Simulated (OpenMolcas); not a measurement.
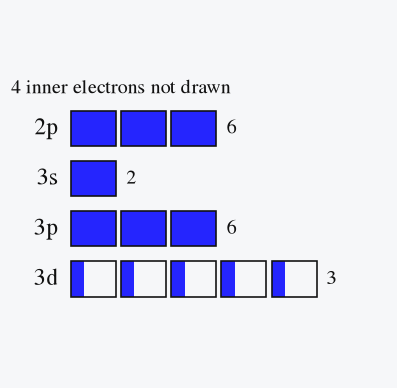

Figure 1. The outer shells of the leading configuration of the lowest level: a box for each of the 2l + 1 orbitals, shaded by the share of the shell that is filled, with the electron count at the right.

## Multiconfigurational calculation, with input and output: Cr³⁺

Cr³⁺, among 5 point charges of −0.98 e at 2.06 Å, trigonal bipyramid (D3h), axial distortion 1.17, whose field is part of the energies. Computed at this level: state-averaged SS-CASPT2, IPEA shift 0.25, imaginary shift 0.1 hartree, closed shells 3s 3p correlated, active space 3 electrons in the shell 3d, basis ANO-RCC-VDZP, DKH2 scalar Hamiltonian, spin-orbit coupling by RASSI with atomic mean-field integrals (OpenMolcas).

**Input file**
```
&GATEWAY
Coord
1

Cr 0.0 0.0 0.0
Basis=ANO-RCC-VDZP
Group=NoSym
NoMove
AngMom=0.0 0.0 0.0
AMFI
XField
5 Angstrom 0
2.060000 0.000000 0.000000 -0.980000
-1.030000 1.784012 0.000000 -0.980000
-1.030000 -1.784012 0.000000 -0.980000
0.000000 0.000000 2.410200 -0.980000
0.000000 0.000000 -2.410200 -0.980000
&SEWARD
&RASSCF
FileOrb=start.orb
Symmetry=1
Spin=4
nActEl=3 0 0
Inactive=9
Ras2=5
CIRoot=10 10 1
SDav=10
CIMx=300
Iter=120 100
PrWF=0.3
OrbListing=Nothing
MaxOrb=0
>>> COPY $Project.JobIph JOB001
&RASSCF
FileOrb=start.orb
Symmetry=1
Spin=2
nActEl=3 0 0
Inactive=9
Ras2=5
CIRoot=40 40 1
SDav=40
CIMx=300
Iter=120 100
PrWF=0.3
OrbListing=Nothing
MaxOrb=0
>>> COPY $Project.JobIph JOB002
&RASSI
NrOfJobIphs=2 10 40
1 2 3 4 5 6 7 8 9 10
1 2 3 4 5 6 7 8 9 10 11 12 13 14 15 16 17 18 19 20 21 22 23 24 25 26 27
28 29 30 31 32 33 34 35 36 37 38 39 40
IphNames
JOB001
JOB002
EJob
SpinOrbit
DIPRint=1.0
SOCoupling=1000.0
Subsets=2
Property=9
'ANGMOM' 1 'ANGMOM' 2 'ANGMOM' 3 'MLTPL  1' 1 'MLTPL  1' 2 'MLTPL  1' 3
'AMFI' 1 'AMFI' 2 'AMFI' 3
SOProperty=3
'ANGMOM' 1 'ANGMOM' 2 'ANGMOM' 3
>>> COPY JOB001 $Project.JobIph
&CASPT2
Multistate=10 1 2 3 4 5 6 7 8 9 10
NoMult
Frozen=5
IPEA=0.25
Imaginary=0.1
MaxIter=60
WThr=0.0 0.3 0.05
PrWF=0.5
NoMix
>>> COPY JOB002 $Project.JobIph
&CASPT2
Multistate=40 1 2 3 4 5 6 7 8 9 10 11 12 13 14 15 16 17 18 19 20 21 22
23 24 25 26 27 28 29 30 31 32 33 34 35 36 37 38 39 40
NoMult
Frozen=5
IPEA=0.25
Imaginary=0.1
MaxIter=60
WThr=0.0 0.3 0.05
PrWF=0.5
NoMix
```

The file start.orb holds starting orbitals from an earlier step. A driver script formed the levels outside the program, from RASSI's spin-orbit matrix and the CASPT2 energies (for multi-state variants, the effective Hamiltonian), averaged over the components of each term or state. The log and the time are those of the CASPT2 step.

Command:
```bash
OMP_NUM_THREADS=1 MOLCAS_MEM=1689 MOLCAS_PROJECT=a pymolcas a.inp > a.log  # once for each step of the input, in one work folder
```

**Output (extracts)**
```
--- CASPT2 ---
Orbital specifications:
      -----------------------

      Symmetry species                           1
                                                 a
      Frozen orbitals                            5
      Inactive orbitals                          4
      Active orbitals                            5
      Secondary orbitals                        20
      Deleted orbitals                           0
      Number of basis functions                 34
Type of calculation                        SS-CASPT2
      Fock operator                              state-specific
      IPEA shift                                 0.25
      Real shift                                 0.00
      Imaginary shift                            0.10
      The input orbitals will be transformed to quasi-canonical
Reference energy:       -1051.3212380469
      E2 (Non-variational):      -0.2543373410
      Shift correction:          -0.0000774541
      E2 (Variational):          -0.2544147951
      Total energy:           -1051.5756528420
      Residual norm:              0.0000006488
      Reference weight:           0.95977
      Contributions to the CASPT2 correlation energy
      Active & Virtual Only:         -0.0156023795
      One Inactive Excited:          -0.1110828258
      Two Inactive Excited:          -0.1276521357
Reference energy:       -1051.3212380446
      E2 (Non-variational):      -0.2535508945
      Shift correction:          -0.0000760370
      E2 (Variational):          -0.2536269315
      Total energy:           -1051.5748649760
      Residual norm:              0.0000005857
      Reference weight:           0.96010
      Contributions to the CASPT2 correlation energy
      Active & Virtual Only:         -0.0153639426
      One Inactive Excited:          -0.1105591629
      Two Inactive Excited:          -0.1276277890
::    CASPT2 Root  1     Total energy:  -1051.57565284
::    CASPT2 Root  2     Total energy:  -1051.57486498
::    CASPT2 Root  3     Total energy:  -1051.57399533
::    CASPT2 Root  4     Total energy:  -1051.57379374
::    CASPT2 Root  5     Total energy:  -1051.57346721
::    CASPT2 Root  6     Total energy:  -1051.57346719
::    CASPT2 Root  7     Total energy:  -1051.56963454
::    CASPT2 Root  8     Total energy:  -1051.50848718
::    CASPT2 Root  9     Total energy:  -1051.50575847
::    CASPT2 Root 10     Total energy:  -1051.50575848
--- CASPT2 ---
Orbital specifications:
      -----------------------

      Symmetry species                           1
                                                 a
      Frozen orbitals                            5
      Inactive orbitals                          4
      Active orbitals                            5
      Secondary orbitals                        20
      Deleted orbitals                           0
      Number of basis functions                 34
Type of calculation                        SS-CASPT2
      Fock operator                              state-specific
      IPEA shift                                 0.25
      Real shift                                 0.00
      Imaginary shift                            0.10
      The input orbitals will be transformed to quasi-canonical
Reference energy:       -1051.2385769001
      E2 (Non-variational):      -0.2671391513
      Shift correction:          -0.0001016728
      E2 (Variational):          -0.2672408241
      Total energy:           -1051.5058177241
      Residual norm:              0.0000003643
      Reference weight:           0.95519
      Contributions to the CASPT2 correlation energy
      Active & Virtual Only:         -0.0201244352
      One Inactive Excited:          -0.1162522232
      Two Inactive Excited:          -0.1307624928
Reference energy:       -1051.2379910698
      E2 (Non-variational):      -0.2668648238
      Shift correction:          -0.0001001129
      E2 (Variational):          -0.2669649367
      Total energy:           -1051.5049560065
      Residual norm:              0.0000003089
      Reference weight:           0.95531
      Contributions to the CASPT2 correlation energy
      Active & Virtual Only:         -0.0199692947
      One Inactive Excited:          -0.1161947234
      Two Inactive Excited:          -0.1307008057
::    CASPT2 Root  1     Total energy:  -1051.50581772
::    CASPT2 Root  2     Total energy:  -1051.50495601
::    CASPT2 Root  3     Total energy:  -1051.50495621
::    CASPT2 Root  4     Total energy:  -1051.50449018
::    CASPT2 Root  5     Total energy:  -1051.50457239
::    CASPT2 Root  6     Total energy:  -1051.50387324
::    CASPT2 Root  7     Total energy:  -1051.50393402
::    CASPT2 Root  8     Total energy:  -1051.50224664
::    CASPT2 Root  9     Total energy:  -1051.50223842
::    CASPT2 Root 10     Total energy:  -1051.47956157
::    CASPT2 Root 11     Total energy:  -1051.47955046
::    CASPT2 Root 12     Total energy:  -1051.47954866
::    CASPT2 Root 13     Total energy:  -1051.47615905
::    CASPT2 Root 14     Total energy:  -1051.47626190
::    CASPT2 Root 15     Total energy:  -1051.47285025
::    CASPT2 Root 16     Total energy:  -1051.47284558
::    CASPT2 Root 17     Total energy:  -1051.47191733
::    CASPT2 Root 18     Total energy:  -1051.47196043
::    CASPT2 Root 19     Total energy:  -1051.47757216
::    CASPT2 Root 20     Total energy:  -1051.47754139
::    CASPT2 Root 21     Total energy:  -1051.47806483
::    CASPT2 Root 22     Total energy:  -1051.46968457
::    CASPT2 Root 23     Total energy:  -1051.46959211
::    CASPT2 Root 24     Total energy:  -1051.47781634
::    CASPT2 Root 25     Total energy:  -1051.47781575
::    CASPT2 Root 26     Total energy:  -1051.47461619
::    CASPT2 Root 27     Total energy:  -1051.47460809
::    CASPT2 Root 28     Total energy:  -1051.47624144
::    CASPT2 Root 29     Total energy:  -1051.41196532
::    CASPT2 Root 30     Total energy:  -1051.41190201
```

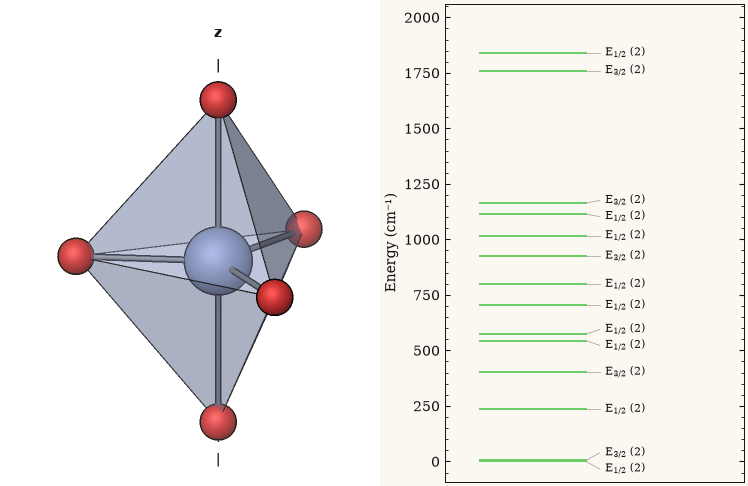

Figure 2. Cr³⁺ (3d³) among 5 point charges of −0.98 e at 2.06 Å, arranged as: trigonal bipyramid (D3h), axial distortion 1.17, with its levels. Labels give the representation in O, Td, D4 or D3 as the site allows (double group for half-integer spin) where it could be assigned and, in brackets, the degeneracy; spin-free states, where drawn, share the zero of the spin-orbit levels. The ground level is E₁/₂, a Kramers doublet, 100 % from states of spin multiplicity 4. Its principal g values are 0.34, 0.34 and 1.68, easy-axis. The next level lies at 4.4 cm⁻¹ (E₃/₂).

**Summary**

- outcome: converged
- energy of the lowest spin-free term: −1051.57526 hartree
- energy of the lowest spin-orbit level: −1051.57721 hartree
- CASPT2 correlation energy: −0.2540 hartree
- largest spread among components of a term: 172.9 cm⁻¹
- lowest reference weight: 0.950
- hardware: 1 thread of Arm Neoverse V1, 24 GiB of memory available, shared host
- wall time: 4.5 s

**Notes**

The components of ⁴E, which symmetry makes degenerate, are split by 173 cm⁻¹ in CASPT2. This is an artefact; the levels of such states rest on averages and are uncertain by about as much. Caveats: point charges lack covalency, field too small at true ligand charges.
